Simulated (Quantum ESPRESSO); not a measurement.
# TmPd: which magnetic order is lowest, part 2 of 2

Does TmPd prefer parallel or opposed moments, or none?

Quantum ESPRESSO 7.5; PBE; plane waves with SSSP 1.3 efficiency PBE potentials, no spin-orbit coupling.

So far, absolute magnetization (μB): step 2 (run 1 (ferro +)) 1.45.

## 4. Run 3, typed as antiferro q=(0,1/2,1/2) +−

The cell is doubled to 4 atoms to hold this order.

pw.in reads:

```
&CONTROL
  calculation = 'scf'
  prefix = 'pwscf'
  outdir = './tmp'
  pseudo_dir = './pseudo'
  disk_io = 'nowf'
/
&SYSTEM
  ibrav = 0
  celldm(1) = 8
  nat = 4
  ntyp = 3
  ecutwfc = 60
  ecutrho = 400
  nbnd = 52
  occupations = 'smearing'
  smearing = 'fd'
  degauss = 0.00999582
  nspin = 2
  starting_magnetization(1) = 0.087
  starting_magnetization(2) = -0.087
  starting_magnetization(3) = 0
/
&ELECTRONS
  conv_thr = 8d-09
  electron_maxstep = 150
  mixing_beta = 0.3
/
ATOMIC_SPECIES
Tm1   168.9342 Tm.paw.z_23.atompaw.wentzcovitch.v1.2.upf
Tm2   168.9342 Tm.paw.z_23.atompaw.wentzcovitch.v1.2.upf
Pd    106.4200 Pd_ONCV_PBE-1.0.oncvpsp.upf
CELL_PARAMETERS alat
   0.8118735862923    0.0000000000000    0.0000000000000
   0.0000000000000    1.6237471725847    0.0000000000000
   0.0000000000000    0.8118735862923    0.8118735862923
ATOMIC_POSITIONS crystal
Tm1     0.5000000000    0.0000000000    0.5000000000
Tm2     0.5000000000    0.5000000000    0.5000000000
Pd      0.0000000000    0.0000000000    0.0000000000
Pd      0.0000000000    0.5000000000    0.0000000000
K_POINTS automatic
8 4 8 0 0 0
```

Launch:

```bash
OMP_NUM_THREADS=1 mpirun -n 4 pw.x -nk 4 -in pw.in > pw.out
```

The program printed:

```text
     [... lines left out ...]
Program PWSCF v.7.5 starts
     [... lines left out ...]
     number of atoms/cell      =            4
     [... lines left out ...]
     number of electrons       =        82.00
     number of Kohn-Sham states=           52
     kinetic-energy cutoff     =      60.0000  Ry
     charge density cutoff     =     400.0000  Ry
     scf convergence threshold =      8.0E-09
     [... lines left out ...]
     16 Sym. Ops., with inversion, found ( 8 have fractional translation)
     [... lines left out ...]
     number of k points=    45  Fermi-Dirac smearing, width (Ry)=  0.0100
     [... lines left out ...]
     iteration # 38     ecut=    60.00 Ry     beta= 0.30
     [... lines left out ...]
     Magnetic moment per site  (integrated on atomic sphere of radius R)
     atom   1 (R=0.290)  charge= 20.9314  magn=  1.4284
     atom   2 (R=0.290)  charge= 20.9314  magn= -1.4283
     atom   3 (R=0.290)  charge= 17.0569  magn=  0.0000
     atom   4 (R=0.290)  charge= 17.0569  magn=  0.0000
     [... lines left out ...]
     the Fermi energy is    17.6461 ev
!    total energy              =   -2399.36896378 Ry
     estimated scf accuracy    <          7.9E-09 Ry
     smearing contrib. (-TS)   =      -0.07124032 Ry
     [... lines left out ...]
     total magnetization       =     0.00 Bohr mag/cell
     absolute magnetization    =     2.87 Bohr mag/cell
     convergence has been achieved in  38 iterations
```

The job ended after 8.3 min (4 MPI ranks of Arm Neoverse V1, shared host; peak memory 1.4 GiB; 33 min of CPU time).

Spin moment in the atom's sphere by atom:

```
atom  spin moment in the atom's sphere (μB)
 Tm1                                   1.43
 Tm2                                  -1.43
 Pd3                                   0.00
 Pd4                                   0.00
```

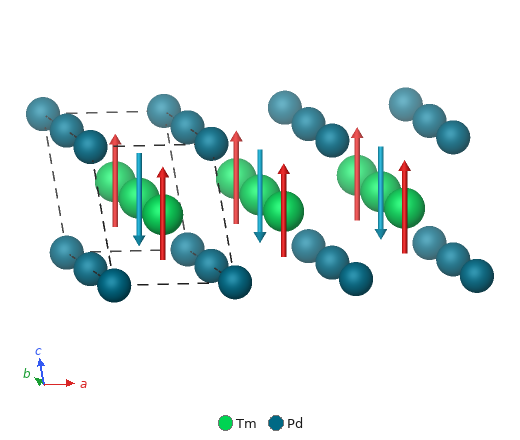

Spin moment in the atom's sphere as arrows, the longest 1.43 μB. Up and down stand for the sign. Arrows give size and sign along the axis of quantisation, drawn up and down the page. The two directions have two colours. 3×1×1 cells are drawn. Some periodic images of atoms are drawn too.

Read from the output:

```
smearing term TS       : 0.9693 eV
magnetization          : 0 μB
absolute magnetization : 2.869 μB
final state            : antiferromagnetic
```

## 5. Run 4 (antiferro q=(1/2,1/2,1/2) +−)

This order needs a doubled cell of 4 atoms.

Edit pw.in of step 4 so:

```diff
@@ -33,11 +33,11 @@
 CELL_PARAMETERS alat
-   0.8118735862923    0.0000000000000    0.0000000000000
-   0.0000000000000    1.6237471725847    0.0000000000000
-   0.0000000000000    0.8118735862923    0.8118735862923
+   1.6237471725847    0.0000000000000    0.0000000000000
+   0.8118735862923    0.8118735862923    0.0000000000000
+   0.8118735862923    0.0000000000000    0.8118735862923
 ATOMIC_POSITIONS crystal
-Tm1     0.5000000000    0.0000000000    0.5000000000
-Tm2     0.5000000000    0.5000000000    0.5000000000
+Tm1     0.7500000000    0.5000000000    0.5000000000
+Tm2     0.2500000000    0.5000000000    0.5000000000
 Pd      0.0000000000    0.0000000000    0.0000000000
-Pd      0.0000000000    0.5000000000    0.0000000000
+Pd      0.5000000000    0.0000000000    0.0000000000
 K_POINTS automatic
-8 4 8 0 0 0
+4 8 8 0 0 0
```

The program printed:

```text
     [... lines left out ...]
Program PWSCF v.7.5 starts
     [... lines left out ...]
     number of atoms/cell      =            4
     [... lines left out ...]
     number of electrons       =        82.00
     number of Kohn-Sham states=           52
     kinetic-energy cutoff     =      60.0000  Ry
     charge density cutoff     =     400.0000  Ry
     scf convergence threshold =      8.0E-09
     [... lines left out ...]
     48 Sym. Ops., with inversion, found (24 have fractional translation)
     [... lines left out ...]
     number of k points=    19  Fermi-Dirac smearing, width (Ry)=  0.0100
     [... lines left out ...]
     iteration # 26     ecut=    60.00 Ry     beta= 0.30
     [... lines left out ...]
     Magnetic moment per site  (integrated on atomic sphere of radius R)
     atom   1 (R=0.290)  charge= 20.9315  magn=  1.4289
     atom   2 (R=0.290)  charge= 20.9317  magn= -1.4288
     atom   3 (R=0.290)  charge= 17.0570  magn= -0.0000
     atom   4 (R=0.290)  charge= 17.0570  magn= -0.0000
     [... lines left out ...]
     the Fermi energy is    17.6461 ev
!    total energy              =   -2399.36882309 Ry
     estimated scf accuracy    <          6.6E-09 Ry
     smearing contrib. (-TS)   =      -0.07145164 Ry
     [... lines left out ...]
     total magnetization       =     0.00 Bohr mag/cell
     absolute magnetization    =     2.87 Bohr mag/cell
     convergence has been achieved in  26 iterations
```

It took 3.4 min on 4 MPI ranks; peak memory 1.4 GiB.

Numbers from this step:

- smearing term TS: 0.9721 eV
- magnetization: 0 μB
- absolute magnetization: 2.872 μB
- final state: antiferromagnetic
- largest moment: 1.429 μB

## 6. Run 5, typed as no spin polarisation

pw.in reads:

```
&CONTROL
  calculation = 'scf'
  prefix = 'pwscf'
  outdir = './tmp'
  pseudo_dir = './pseudo'
  disk_io = 'nowf'
/
&SYSTEM
  ibrav = 0
  celldm(1) = 8
  nat = 2
  ntyp = 2
  ecutwfc = 60
  ecutrho = 400
  nbnd = 28
  occupations = 'smearing'
  smearing = 'fd'
  degauss = 0.00999582
/
&ELECTRONS
  conv_thr = 4d-09
  electron_maxstep = 150
  mixing_beta = 0.3
/
ATOMIC_SPECIES
Tm    168.9342 Tm.paw.z_23.atompaw.wentzcovitch.v1.2.upf
Pd    106.4200 Pd_ONCV_PBE-1.0.oncvpsp.upf
CELL_PARAMETERS alat
   0.8118735862923    0.0000000000000    0.0000000000000
   0.0000000000000    0.8118735862923    0.0000000000000
   0.0000000000000    0.0000000000000    0.8118735862923
ATOMIC_POSITIONS crystal
Tm      0.5000000000    0.5000000000    0.5000000000
Pd      0.0000000000    0.0000000000    0.0000000000
K_POINTS automatic
8 8 8 0 0 0
```

The program printed:

```text
     [... lines left out ...]
Program PWSCF v.7.5 starts
     [... lines left out ...]
     number of atoms/cell      =            2
     [... lines left out ...]
     number of electrons       =        41.00
     number of Kohn-Sham states=           28
     kinetic-energy cutoff     =      60.0000  Ry
     charge density cutoff     =     400.0000  Ry
     scf convergence threshold =      4.0E-09
     [... lines left out ...]
     48 Sym. Ops., with inversion, found
     [... lines left out ...]
     number of k points=    35  Fermi-Dirac smearing, width (Ry)=  0.0100
     [... lines left out ...]
     iteration # 14     ecut=    60.00 Ry     beta= 0.30
     [... lines left out ...]
     the Fermi energy is    17.5263 ev
!    total energy              =   -1199.66870744 Ry
     estimated scf accuracy    <          1.6E-10 Ry
     smearing contrib. (-TS)   =      -0.04395619 Ry
     [... lines left out ...]
     convergence has been achieved in  14 iterations
```

Run time: 21 s. Hardware: 4 MPI ranks; peak memory 0.38 GiB.

Numbers from this step:

* smearing term TS: 0.5981 eV
* final state: non-magnetic (no spin polarisation)

## 7. A faulty input

One input was spoiled on purpose, to see how the program answers.

pw.in reads:

```
&CONTROL
  calculation = 'scf'
  prefix = 'pwscf'
  outdir = './tmp'
  pseudo_dir = './pseudo'
  disk_io = 'nowf'
/
&SYSTEM
  ibrav = 0
  nat = 2
  ntyp = 2
  ecutwfc = 60
  ecutrho = 400
  nbnd = 29
  occupations = 'smearing'
  smearing = 'fd'
  nspin = 2
  starting_magnetization(1) = 0.087
  starting_magnetization(2) = 0
/
&ELECTRONS
  conv_thr = 4d-09
  electron_maxstep = 60
  mixing_beta = 0.3
/
ATOMIC_SPECIES
Tm    168.9342 Tm.paw.z_23.atompaw.wentzcovitch.v1.2.upf
Pd    106.4200 Pd_ONCV_PBE-1.0.oncvpsp.upf
CELL_PARAMETERS angstrom
   3.4370000000    0.0000000000    0.0000000000
   0.0000000000    3.4370000000    0.0000000000
   0.0000000000    0.0000000000    3.4370000000
ATOMIC_POSITIONS crystal
Tm      0.5000000000    0.5000000000    0.5000000000
Pd      0.0000000000    0.0000000000    0.0000000000
K_POINTS automatic
8 8 8 0 0 0
```

The program printed:

```text
     [... lines left out ...]
Program PWSCF v.7.5 starts
     Error in routine  set_occupations (1):
      smearing requires a value for gaussian broadening (degauss)
 %%%%%%%%%%%%%%%%%%%%%%%%%%%%%%%%%%%%%%%%%%%%%%%%%%%%%%%%%%%%%%%%%%%%%%%%%%%%%%
     stopping ...
```

Elapsed: 0.47 s, on 4 MPI ranks; peak memory 0.05 GiB.

The program refused the input before any cycle.

The program's message: “set_occupations (1): smearing requires a value for gaussian broadening (degauss)”

The fault put into the input: smearing without a width.

## 8. Ranking

An order is kept where moments of 0.15 μB or more survive with the typed signs; meshes match where a doubled cell samples the same k points as the first cell.

Orders:

```
                       start        final state  typed order kept  energy over the lowest (meV a seeded atom)  largest site moment (μB)  net moment (μB a cell of the first run)  mesh matched  CPU time (s)
                     ferro +      ferromagnetic               yes                                           0                     1.421                                     1.41           yes         204.9
    antiferro q=(0,0,1/2) +-  antiferromagnetic               yes                                       3.317                     1.426                                        0           yes          1519
  antiferro q=(0,1/2,1/2) +-  antiferromagnetic               yes                                       3.015                     1.428                                        0           yes          1985
antiferro q=(1/2,1/2,1/2) +-  antiferromagnetic               yes                                       3.972                     1.429                                        0           yes         826.7
        no spin polarisation       non-magnetic                 -                                       217.6                         0                                        0           yes         82.36
```

## 9. The lowest state again, with its states saved

pw.in reads:

```
&CONTROL
  calculation = 'scf'
  prefix = 'pwscf'
  outdir = './tmp'
  pseudo_dir = './pseudo'
  disk_io = 'low'
/
&SYSTEM
  ibrav = 0
  celldm(1) = 8
  nat = 2
  ntyp = 2
  ecutwfc = 60
  ecutrho = 400
  nbnd = 33
  occupations = 'smearing'
  smearing = 'fd'
  degauss = 0.00999582
  nspin = 2
  starting_magnetization(1) = 0.087
  starting_magnetization(2) = 0
/
&ELECTRONS
  conv_thr = 4d-09
  electron_maxstep = 150
  mixing_beta = 0.3
/
ATOMIC_SPECIES
Tm    168.9342 Tm.paw.z_23.atompaw.wentzcovitch.v1.2.upf
Pd    106.4200 Pd_ONCV_PBE-1.0.oncvpsp.upf
CELL_PARAMETERS alat
   0.8118735862923    0.0000000000000    0.0000000000000
   0.0000000000000    0.8118735862923    0.0000000000000
   0.0000000000000    0.0000000000000    0.8118735862923
ATOMIC_POSITIONS crystal
Tm      0.5000000000    0.5000000000    0.5000000000
Pd      0.0000000000    0.0000000000    0.0000000000
K_POINTS automatic
8 8 8 0 0 0
```

The program printed:

```text
     [... lines left out ...]
Program PWSCF v.7.5 starts
     [... lines left out ...]
     number of atoms/cell      =            2
     [... lines left out ...]
     number of electrons       =        41.00
     number of Kohn-Sham states=           33
     kinetic-energy cutoff     =      60.0000  Ry
     charge density cutoff     =     400.0000  Ry
     scf convergence threshold =      4.0E-09
     [... lines left out ...]
     48 Sym. Ops., with inversion, found
     [... lines left out ...]
     number of k points=    35  Fermi-Dirac smearing, width (Ry)=  0.0100
     [... lines left out ...]
     iteration # 17     ecut=    60.00 Ry     beta= 0.30
     [... lines left out ...]
     Magnetic moment per site  (integrated on atomic sphere of radius R)
     atom   1 (R=0.290)  charge= 20.9317  magn=  1.4206
     atom   2 (R=0.290)  charge= 17.0565  magn=  0.0028
     [... lines left out ...]
     the Fermi energy is    17.6491 ev
!    total energy              =   -1199.68470348 Ry
     estimated scf accuracy    <          2.3E-09 Ry
     smearing contrib. (-TS)   =      -0.03536279 Ry
     [... lines left out ...]
     total magnetization       =     1.41 Bohr mag/cell
     absolute magnetization    =     1.45 Bohr mag/cell
     convergence has been achieved in  17 iterations
```

The job ended after 52 s (4 MPI ranks; peak memory 0.74 GiB).

Read from the output:

```yaml
smearing_term_ts: 0.4811 eV
magnetization: 1.41 μB
absolute_magnetization: 1.446 μB
final_state: ferromagnetic
largest_moment: 1.421 μB
```

## 10. Another way to count moments

projwfc.x projects the saved states on orthogonalised atomic orbitals of the pseudopotential files.

The program printed:

```text
[banner, memory and clock lines left out]
Program PROJWFC v.7.5 starts

     [... lines left out ...]
     file Tm.paw.z_23.atompaw.wentzcovitch.v1.2.upf: wavefunction(s)  6S 0P 5D 0D 4F 0F renormalized

     IMPORTANT: XC functional enforced from input :
     Exchange-correlation= PBE
                           (   1   4   3   4   0   0   0)
     Any further DFT definition will be discarded
     Please, verify this is what you really want

     G-vector sticks info

     Gaussian broadening (read from input): ngauss,degauss=   0    0.010000

     Calling projwave ....

  Problem Sizes
  natomwfc =           42
  nbnd     =           33
  nkstot   =           70
  npwx     =         2176
  nkb      =           50

     Atomic states used for projection
     (read from pseudopotential files):

     state #   1: atom   1 (Tm ), wfc  1 (l=0 m= 1)
     state #   2: atom   1 (Tm ), wfc  2 (l=0 m= 1)
     state #   3: atom   1 (Tm ), wfc  3 (l=1 m= 1)
     state #   4: atom   1 (Tm ), wfc  3 (l=1 m= 2)
     state #   5: atom   1 (Tm ), wfc  3 (l=1 m= 3)
     state #   6: atom   1 (Tm ), wfc  4 (l=1 m= 1)
     state #   7: atom   1 (Tm ), wfc  4 (l=1 m= 2)
     state #   8: atom   1 (Tm ), wfc  4 (l=1 m= 3)
     state #   9: atom   1 (Tm ), wfc  5 (l=2 m= 1)
     state #  10: atom   1 (Tm ), wfc  5 (l=2 m= 2)
     state #  11: atom   1 (Tm ), wfc  5 (l=2 m= 3)
     state #  12: atom   1 (Tm ), wfc  5 (l=2 m= 4)
     state #  13: atom   1 (Tm ), wfc  5 (l=2 m= 5)
     state #  14: atom   1 (Tm ), wfc  6 (l=2 m= 1)
[...]
state #  21: atom   1 (Tm ), wfc  7 (l=3 m= 3)
     state #  22: atom   1 (Tm ), wfc  7 (l=3 m= 4)
     state #  23: atom   1 (Tm ), wfc  7 (l=3 m= 5)
     state #  24: atom   1 (Tm ), wfc  7 (l=3 m= 6)
     state #  25: atom   1 (Tm ), wfc  7 (l=3 m= 7)
     state #  26: atom   1 (Tm ), wfc  8 (l=3 m= 1)
     state #  27: atom   1 (Tm ), wfc  8 (l=3 m= 2)
     state #  28: atom   1 (Tm ), wfc  8 (l=3 m= 3)
     state #  29: atom   1 (Tm ), wfc  8 (l=3 m= 4)
     state #  30: atom   1 (Tm ), wfc  8 (l=3 m= 5)
     state #  31: atom   1 (Tm ), wfc  8 (l=3 m= 6)
     state #  32: atom   1 (Tm ), wfc  8 (l=3 m= 7)
     state #  33: atom   2 (Pd ), wfc  1 (l=0 m= 1)
     state #  34: atom   2 (Pd ), wfc  2 (l=1 m= 1)
     state #  35: atom   2 (Pd ), wfc  2 (l=1 m= 2)
     state #  36: atom   2 (Pd ), wfc  2 (l=1 m= 3)
     state #  37: atom   2 (Pd ), wfc  3 (l=0 m= 1)
     state #  38: atom   2 (Pd ), wfc  4 (l=2 m= 1)
     state #  39: atom   2 (Pd ), wfc  4 (l=2 m= 2)
     state #  40: atom   2 (Pd ), wfc  4 (l=2 m= 3)
     state #  41: atom   2 (Pd ), wfc  4 (l=2 m= 4)
     state #  42: atom   2 (Pd ), wfc  4 (l=2 m= 5)

 [... projections of the bands left out ...]

Lowdin Charges:

     Atom #   1: total charge =  23.6529, s =  2.6102, p =  5.9160, d =  2.2763, f = 12.8504
                 spin up      =  12.5263, s =  1.3044,
                 spin up      =  12.5263, p =  2.9599, pz=  0.9866, px=  0.9866, py=  0.9866,
                 spin up      =  12.5263, d =  1.1462, dz2=  0.1883, dxz=  0.2566, dyz=  0.2566, dx2-y2=  0.1883, dxy=  0.2566,
                 spin up      =  12.5263, f =  7.1157, fz3=  1.0275, fxz2=  1.0111, fyz2=  1.0111, fzx2-zy2=  1.0013, fxyz=  1.0294, fx3-3xy2=  1.0177, f3yx2-y3=  1.0177,
                 spin down    =  11.1266, s =  1.3058,
                 spin down    =  11.1266, p =  2.9561, pz=  0.9854, px=  0.9854, py=  0.9854,
                 spin down    =  11.1266, d =  1.1301, dz2=  0.1866, dxz=  0.2523, dyz=  0.2523, dx2-y2=  0.1866, dxy=  0.2523,
                 spin down    =  11.1266, f =  5.7346, fz3=  0.8339, fxz2=  0.8253, fyz2=  0.8253, fzx2-zy2=  0.8201, fxyz=  0.7727, fx3-3xy2=  0.8287, f3yx2-y3=  0.8287,
                 polarization =   1.3996, s = -0.0014, p =  0.0038, d =  0.0161, f =  1.3811
     Atom #   2: total charge =  17.2326, s =  2.6534, p =  5.7715, d =  8.8077, f =  0.0000
                 spin up      =   8.6247, s =  1.3275,
                 spin up      =   8.6247, p =  2.8858, pz=  0.9619, px=  0.9619, py=  0.9619,
                 spin up      =   8.6247, d =  4.4114, dz2=  0.8713, dxz=  0.8896, dyz=  0.8896, dx2-y2=  0.8713, dxy=  0.8896,
                 spin up      =   8.6247, f =  0.0000, fz3=  0.0000, fxz2=  0.0000, fyz2=  0.0000, fzx2-zy2=  0.0000, fxyz=  0.0000, fx3-3xy2=  0.0000, f3yx2-y3=  0.0000,
                 spin down    =   8.6079, s =  1.3259,
                 spin down    =   8.6079, p =  2.8857, pz=  0.9619, px=  0.9619, py=  0.9619,
                 spin down    =   8.6079, d =  4.3963, dz2=  0.8696, dxz=  0.8857, dyz=  0.8857, dx2-y2=  0.8696, dxy=  0.8857,
                 spin down    =   8.6079, f =  0.0000, fz3=  0.0000, fxz2=  0.0000, fyz2=  0.0000, fzx2-zy2=  0.0000, fxyz=  0.0000, fx3-3xy2=  0.0000, f3yx2-y3=  0.0000,
                 polarization =   0.0168, s =  0.0016, p =  0.0001, d =  0.0151, f =  0.0000
     Spilling Parameter:   0.0028
```

Run time: 2.6 s. Hardware: 4 MPI ranks; peak memory 0.3 GiB; 11 s of CPU time.

```
atom  moment in the sphere (μB)  Löwdin moment (μB)  Löwdin charge (e)
 Tm1                      1.421               1.400             23.653
 Pd2                      0.003               0.017             17.233
```

## 11. Summary of results

```
lowest state found      : ferromagnetic (from ferro +)
largest site moment     : 1.42 μB
next state with moments : antiferromagnetic, 3.01 meV a seeded atom higher
state without moments   : 218 meV a seeded atom higher
```

**Reading.** Forming the moments gains more than four times the spread of the orders, as local moments do. The smearing terms TS of the orders run from 481 to 486 meV a seeded atom, so the differences would change at a smaller width: an order with a larger TS is lowered more by the smearing. The largest moment reads 1.42 μB in the sphere and 1.40 μB by Löwdin projection; a site moment hangs on how space is shared out. Only these 5 starts were compared; other wavevectors, canted and longer-period orders were not. Open 4f shells have many stationary orbital fillings, so the state need not be the lowest, and spin-only moments miss the orbital part. Without a U the 4f states are treated as itinerant, which they seldom are. Energies are free energies at an electronic temperature of 1580 K, which lowers moments and differences where the moments are itinerant.

[Logs and program files are shortened in this print: banners, set-up blocks, solver, clock and traceback lines can be left out without a mark of their own.]

[Logs are printed without paths, hosts, clocks, repeated set-up lines and the standing remarks that a program may print on its own settings, such as how far it seeks lower states.]

[Hosts, paths, dates, database ids (printed as entryN), source tags and the programs' standing remarks are cut or masked in the printed files.]

[Where a cell is said to come from a database of computed structures, the database is the Materials Project.]
